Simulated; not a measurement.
## Run report: LuMgGe, single-point calculation (part 1 of 2)

LuMgGe (24 atoms in the cell), computed with DFT PBE, scalar-relativistic, plane waves, PAW, no spin polarisation.

The structure derives from a Materials Project entry. It belongs to a series of runs on one base structure; here: all 8 sites taken by Lu.

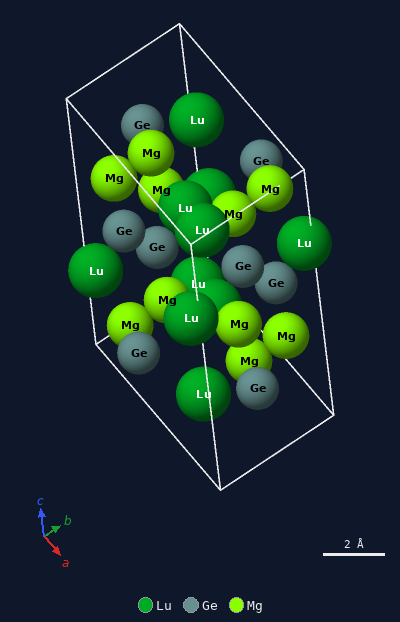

The input geometry (spheres-only view of the cell of the calculation, seen slightly off an axis). An atom can appear more than once, as a periodic image.

### The input
```yaml
crystal:
  lattice:
    - [7.0367735901, 4.1906796577, 0.0]
    - [-7.0367735901, 4.1906796577, 0.0]
    - [0.0, -4.1906796577, 8.622782631]
  atoms:
    - { symbol: Lu, position: [0.7706150658, 0.3075253367, 0.8281404024] }
    - { symbol: Lu, position: [0.2706150658, 0.8075253367, 0.8281404024] }
    - { symbol: Lu, position: [0.9424746633, 0.9793849342, 0.6718595976] }
    - { symbol: Lu, position: [0.4424746633, 0.4793849342, 0.6718595976] }
    - { symbol: Lu, position: [0.5575253367, 0.5206150658, 0.3281404024] }
    - { symbol: Lu, position: [0.0575253367, 0.0206150658, 0.3281404024] }
    - { symbol: Lu, position: [0.7293849342, 0.1924746633, 0.1718595976] }
    - { symbol: Lu, position: [0.2293849342, 0.6924746633, 0.1718595976] }
    - { symbol: Ge, position: [0.1869986944, 0.4328786829, 0.8698773773] }
    - { symbol: Ge, position: [0.6869986944, 0.9328786829, 0.8698773773] }
    - { symbol: Ge, position: [0.8171213171, 0.5630013056, 0.6301226227] }
    - { symbol: Ge, position: [0.3171213171, 0.0630013056, 0.6301226227] }
    - { symbol: Ge, position: [0.6828786829, 0.9369986944, 0.3698773773] }
    - { symbol: Ge, position: [0.1828786829, 0.4369986944, 0.3698773773] }
    - { symbol: Ge, position: [0.3130013056, 0.0671213171, 0.1301226227] }
    - { symbol: Ge, position: [0.8130013056, 0.5671213171, 0.1301226227] }
    - { symbol: Mg, position: [0.9160825315, 0.7752465536, 0.9413290851] }
    - { symbol: Mg, position: [0.4160825315, 0.2752465536, 0.9413290851] }
    - { symbol: Mg, position: [0.9747534464, 0.3339174685, 0.5586709149] }
    - { symbol: Mg, position: [0.4747534464, 0.8339174685, 0.5586709149] }
    - { symbol: Mg, position: [0.5252465536, 0.1660825315, 0.4413290851] }
    - { symbol: Mg, position: [0.0252465536, 0.6660825315, 0.4413290851] }
    - { symbol: Mg, position: [0.5839174685, 0.7247534464, 0.0586709149] }
    - { symbol: Mg, position: [0.0839174685, 0.2247534464, 0.0586709149] }
basis:
  ecutwfc: 420
kpoints:
  mp_grid: { grid: [4, 4, 4] }
hamiltonian:
  xc: pbe
scf:
  occupations: { method: gaussian, width: 0.05 }
output:
  forces: true
  stress: true
  eigenvalues: true
```

Hardware: 8 threads of Arm Neoverse V1, 24 GiB of memory available, shared host.

Command:
```bash
dft run input.yaml --threads 8 --pin off --max-ram 14336MiB --backend cpu --events-out ev --progress --plain --runs-dir out
```

### The program's output
```
Engine: dft, aarch64-unknown-linux-gnu
Pseudopotentials: kind: paw
Pseudopotential: Lu, paw, valence charge 25, recommended cutoff 420 eV (normal), Lu.paw
Pseudopotential: Ge, paw, valence charge 14, recommended cutoff 420 eV (normal), Ge.paw
Pseudopotential: Mg, paw, valence charge 10, recommended cutoff 420 eV (normal), Mg.paw
Functional definition: PBE
  parameter kappa = 0.804
  parameter beta = 0.06672455060314922
  exchange = pbe_x(kappa = kappa, mu = beta*pi^2/3)
  correlation = pbe_c(beta = beta)
Crystal: 24 atoms, lattice volume = 508.552 Å³
Basis set: ecut = 420 eV, 9945 PW (Γ), exchange–correlation on 120×120×144 points (8 copies of the dense FFT grid, shifted against one another)
Bands: 236, of which v1, the nominal top of the filled ones, is band 196 counted from 1 (195 counted from 0)
Symmetry: 16 space group operations
Space group: Pnma (ITA 62), of the structure as read, at distance tolerance 8.0e-5 Å
k-points: 18 of 64
Non-local potential: Lu, projectors of the file, l = 0: 3, l = 1: 2, l = 2: 2, l = 3: 3
Non-local potential: Ge, projectors of the file, l = 0: 2, l = 1: 2, l = 2: 3, l = 3: 1
Non-local potential: Mg, projectors of the file, l = 0: 3, l = 1: 2, l = 2: 1
PAW form: soft (Blöchl's): semilocal exchange-correlation on the pseudo side does not see the compensation charge
PAW one-centre angular grid: Lu, 590 points (default); XC on 64 Gauss nodes
PAW one-centre angular grid: Ge, 590 points (default); XC on 64 Gauss nodes
PAW one-centre angular grid: Mg, 110 points (default); XC on 64 Gauss nodes
Initial density: superposition of atomic densities (neutral atoms: chi_scale 0, normalization atom), corrected by the library's trained network
Initial wavefunctions: pseudopotential atomic-orbital guess
Functional: x = pbe(κ = 0.804, μ = 0.2195149727645171), c = pbe(β = 0.06672455060314922)
SCF iter   1: F=—  HF=-167622.931190 eV  |F-HF|=—  |Δ(HF+E_count)|=         —  Δρ=1.86e-3  dr2=2.24e-2  ethr=1.77e-3  ⟨swp⟩=6.4  Hψ=20122  notcnv=0  defer=218
preconditioner: auto → Kerker (q_TF=auto, 2.612 Å⁻¹)  [metal: Δε(μ)=0.011 eV  Ē_g=15.830 eV  σ=0.050 eV  W_gap=0.13  n_scr=152 (ndim 8)  ℏωp=29.1 eV  f_vac=0.000  D(μ)=14.18/eV (n_scr^D=84)]
SCF iter   2: F=—  HF=-167622.927824 eV  |F-HF|=—  |Δ(HF+E_count)|=   3.37e-3  Δρ=1.17e-3  dr2=9.48e-3  ethr=5.72e-6  ⟨swp⟩=2.2  Hψ=8631  notcnv=0  defer=399
SCF iter   3: F=—  HF=-167622.926515 eV  |F-HF|=—  |Δ(HF+E_count)|=   1.31e-3  Δρ=2.85e-4  dr2=4.82e-4  ethr=2.42e-6  ⟨swp⟩=2.0  Hψ=6825  notcnv=0  defer=399
SCF iter   4: F=—  HF=-167622.926563 eV  |F-HF|=—  |Δ(HF+E_count)|=   4.79e-5  Δρ=1.71e-4  dr2=1.09e-4  ethr=1.23e-7  ⟨swp⟩=3.1  Hψ=9818  notcnv=0  defer=399
SCF iter   5: F=—  HF=-167622.926427 eV  |F-HF|=—  |Δ(HF+E_count)|=   1.36e-4  Δρ=1.02e-4  dr2=4.37e-5  ethr=2.77e-8  ⟨swp⟩=3.1  Hψ=8242  notcnv=0  defer=399
SCF iter   6: F=—  HF=-167622.925884 eV  |F-HF|=—  |Δ(HF+E_count)|=   5.43e-4  Δρ=4.28e-5  dr2=9.97e-6  ethr=1.12e-8  ⟨swp⟩=3.0  Hψ=9973  notcnv=0  defer=399
SCF iter   7: F=—  HF=-167622.925880 eV  |F-HF|=—  |Δ(HF+E_count)|=   3.40e-6  Δρ=2.03e-5  dr2=2.33e-6  ethr=2.54e-9  ⟨swp⟩=2.0  Hψ=6758  notcnv=0  defer=399
SCF iter   8: F=—  HF=-167622.925880 eV  |F-HF|=—  |Δ(HF+E_count)|=   5.05e-7  Δρ=8.79e-6  dr2=4.04e-7  ethr=5.96e-10  ⟨swp⟩=2.1  Hψ=6933  notcnv=0  defer=399
SCF iter   9: F=-167622.925880 eV  HF=-167622.925880 eV  |F-HF|=1.16e-8  |Δ(HF+E_count)|=   8.73e-8  Δρ=2.10e-6  dr2=1.99e-8  ethr=2.55e-11  ⟨swp⟩=14.2  Hψ=31211  notcnv=0
SCF 1 converged in 9 iterations: F = -167622.925880 eV  dr2 = 1.99e-8
  greatest PAW one-centre occupation: 1.000 electrons in one spin orbital (limit 2), on the Mg atom at site 21 (counted from 0), in its partial waves of l = 0
```

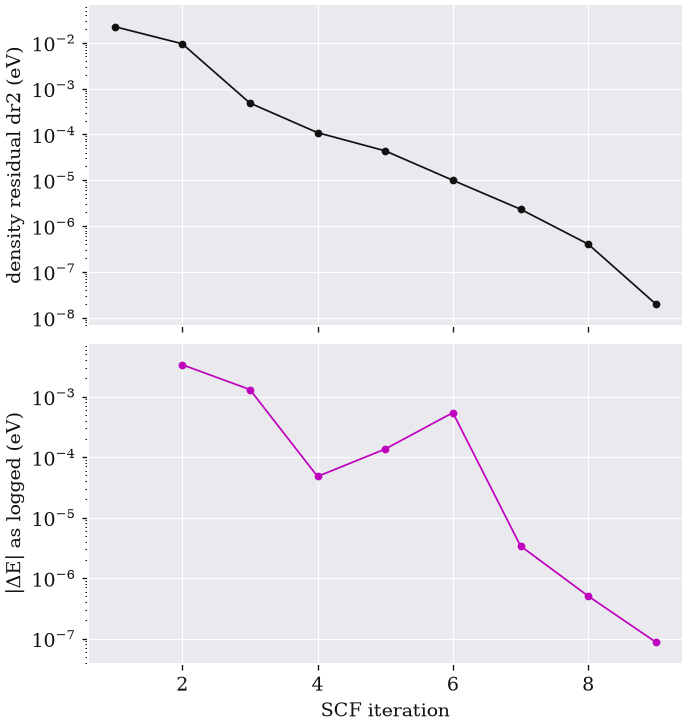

Convergence of the self-consistent field: density residual dr2 and size of the energy change against the SCF iteration. The residual falls at every step.

```
SCF converged after 9 iterations
Free energy (F): -167622.925880 eV
Harris-Foulkes:  -167622.925880 eV  (|F-HF|=1.16e-8)
Internal energy: -167622.908284 eV  (E = F + TS)
E sigma→0 (E₀):  -167622.917082 eV
Entropy (-TS):   -0.017596 eV (-0.733 meV/atom)
Fermi energy:    11.892727 eV
--- Per-component energies (eV) ---
  E_band       = -3588.628842
  E_kinetic    = 4852.379794
  E_local      = -84432.325391  (includes V_loc(G=0)·N_el)
  E_nonlocal   = 8713.605006
  E_hartree    = 35032.665914
  E_xc         = -2590.585486
  E_vxc        = -2894.440938  (∫ρ·V_xc dr)
  E_paw        = -77484.165425  (= ΣΔE_a)
  E_vpaw       = 106.827255  (= ΣTr[D̂ρ^β])
  E_aug_tail   = 0.002600  (compensation charges beyond the density's cutoff)
  E_ewald      = -51714.485296
  E_smearing   = -0.017596  (= −TS)
  E_closure    = 0.000000  (closes the sum)
  Σ components = -167622.925880   (vs F -167622.925880, Δ=0.00e0)
--- Forces (eV/Å), atoms counted from 1 ---
  atom   1  Lu     0.00392459    -0.00000000     0.01403036
  atom   2  Lu     0.00392459    -0.00000000     0.01403036
  atom   3  Lu     0.00392459    -0.00000000    -0.01403036
  atom   4  Lu     0.00392459     0.00000000    -0.01403036
  atom   5  Lu    -0.00392459     0.00000000     0.01403036
  atom   6  Lu    -0.00392459     0.00000000     0.01403036
  atom   7  Lu    -0.00392459     0.00000000    -0.01403036
  atom   8  Lu    -0.00392459     0.00000000    -0.01403036
  atom   9  Ge    -0.01906604     0.00000000     0.00320547
  atom  10  Ge    -0.01906604    -0.00000000     0.00320547
  atom  11  Ge    -0.01906604    -0.00000000    -0.00320547
  atom  12  Ge    -0.01906604    -0.00000000    -0.00320547
  atom  13  Ge     0.01906604     0.00000000     0.00320547
  atom  14  Ge     0.01906604     0.00000000     0.00320547
  atom  15  Ge     0.01906604     0.00000000    -0.00320547
  atom  16  Ge     0.01906604     0.00000000    -0.00320547
  atom  17  Mg     0.00176094    -0.00000000     0.00200571
  atom  18  Mg     0.00176094    -0.00000000     0.00200571
  atom  19  Mg     0.00176094     0.00000000    -0.00200571
  atom  20  Mg     0.00176094     0.00000000    -0.00200571
  atom  21  Mg    -0.00176094    -0.00000000     0.00200571
  atom  22  Mg    -0.00176094    -0.00000000     0.00200571
  atom  23  Mg    -0.00176094     0.00000000    -0.00200571
  atom  24  Mg    -0.00176094     0.00000000    -0.00200571
  max |Σ_I F_I| component: 2.78e-17 eV/Å
--- Stress (GPa, compression-positive) ---
       -0.007424      -0.000000       0.000000
       -0.000000       0.085280       0.000000
        0.000000       0.000000      -0.133953
  P = ⅓ Tr σ = -0.0187 GPa (-0.187 kbar)
--- Band table (eV; the first three rows and the last of 18) ---
  k-point 0: bands = ["-63.9063", "-63.9063", "-63.9053", "-63.9053", "-63.9053", "-63.9053", "-63.9044", "-63.9044", "-44.5501", "-44.5472", "-44.5460", "-44.5460", "-44.5460", "-44.5460", "-44.5459", "-44.5430", "-30.6755", "-30.6754", "-30.6732", "-30.6732", "-30.6732", "-30.6732", "-30.6655", "-30.6654", "-30.6627", "-30.6627", "-30.6562", "-30.6562", "-30.6562", "-30.6562", "-30.6537", "-30.6537", "-30.6502", "-30.6501", "-30.6489", "-30.6489", "-30.6489", "-30.6489", "-30.6482", "-30.6481",
      "-15.2964", "-15.2964", "-15.2964", "-15.2964", "-15.2939", "-15.2923", "-15.2921", "-15.2741", "-15.2511", "-15.2426", "-15.2418", "-15.2418", "-15.2418", "-15.2418", "-15.2206", "-15.2132", "-15.2034", "-15.1975", "-15.1975", "-15.1975", "-15.1975", "-15.1918", "-15.1746", "-15.1683", "-12.2076", "-12.2073", "-12.2069", "-12.2064", "-12.2064", "-12.2064", "-12.2064", "-12.2059", "-12.2042", "-12.2032", "-12.2032", "-12.2032", "-12.2032", "-12.2029", "-12.2019", "-12.2009",
      "-12.1943", "-12.1934", "-12.1929", "-12.1920", "-12.1920", "-12.1920", "-12.1920", "-12.1911", "-12.1570", "-12.1569", "-12.1536", "-12.1536", "-12.1536", "-12.1536", "-12.1525", "-12.1511", "-12.1509", "-12.1509", "-12.1496", "-12.1488", "-12.1487", "-12.1487", "-12.1487", "-12.1487", "1.7435", "2.9245", "3.1960", "3.4120", "3.4120", "3.4120", "3.4120", "3.4361", "6.5586", "6.6473", "6.6537", "6.6537", "6.6537", "6.6537", "6.6562", "6.6612",
      "6.6641", "6.6657", "6.6696", "6.6696", "6.6696", "6.6696", "6.6702", "6.6702", "6.6722", "6.6722", "6.6729", "6.6729", "6.6729", "6.6729", "6.6730", "6.6730", "6.6751", "6.6777", "6.6779", "6.6810", "6.6819", "6.6819", "6.6819", "6.6819", "6.6820", "6.6849", "6.6849", "6.6849", "6.6849", "6.6850", "6.6854", "6.6882", "6.6886", "6.6903", "6.6922", "6.6946", "6.6946", "6.6946", "6.6946", "6.6964",
      "6.6990", "6.6993", "6.7026", "6.7026", "6.7026", "6.7026", "6.7028", "6.7042", "6.8286", "7.2315", "7.2350", "7.2350", "7.2350", "7.2350", "7.6237", "8.5669", "8.7334", "9.3576", "9.3576", "9.3576", "9.3576", "10.0134", "10.0134", "10.0134", "10.0134", "10.1165", "10.3024", "10.3329", "10.3697", "10.8562", "10.8876", "11.1554", "11.3190", "11.3190", "11.3190", "11.3190", "11.4144", "11.4998", "12.0919", "12.2887",
      "12.6809", "12.6809", "12.6809", "12.6809", "12.7405", "13.1579", "13.2320", "13.3744", "13.5262", "14.3540", "14.4801", "14.6503", "14.6891", "14.7568", "14.7568", "14.7568", "14.7568", "15.2130", "15.2287", "15.3054", "15.5514", "15.5910", "15.5910", "15.5910", "15.5910", "15.7342", "15.7912", "15.9113", "15.9338", "15.9338", "15.9338", "15.9338", "15.9814", "16.7319", "16.8956", "16.9727"]
```

Cost: the PBE single point behind this (24 atoms in its input) took 32 s of wall time on 8 threads of Arm Neoverse V1. The machine was shared with other jobs. The program was a development build.
